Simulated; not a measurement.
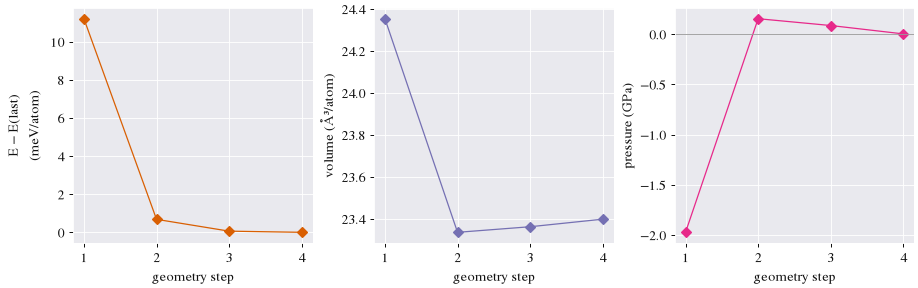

History of a geometry optimisation. Atoms and cell relax. A closing SCF on a freshly chosen basis isn't drawn.

- system: Sc (P-1, 1 atom in the cell)
- method: DFT PBE+D3(BJ), scalar-relativistic, plane waves, PAW; cutoff 420 eV, 16×16×16 k-mesh, Gaussian smearing of 0.1 eV

**How did it end, and what did it gain?**

The optimisation met its thresholds at geometry 4, counting the start as the first. The energy fell by about 11 meV/atom from the first step to the last. All forces vanish by symmetry, so only the cell moves.

**What happens to the cell?**

The volume shrinks from 24.35 to 23.40 Å³ per atom (−3.9 %), overshooting to 23.34 at step 2, as the pressure goes from −2 GPa to about 0 GPa. The start was expanded.

The PBE+D3(BJ) cell relaxation behind this needed 3.1 min of wall time on 2 threads (processor not recorded). The program was a development build.
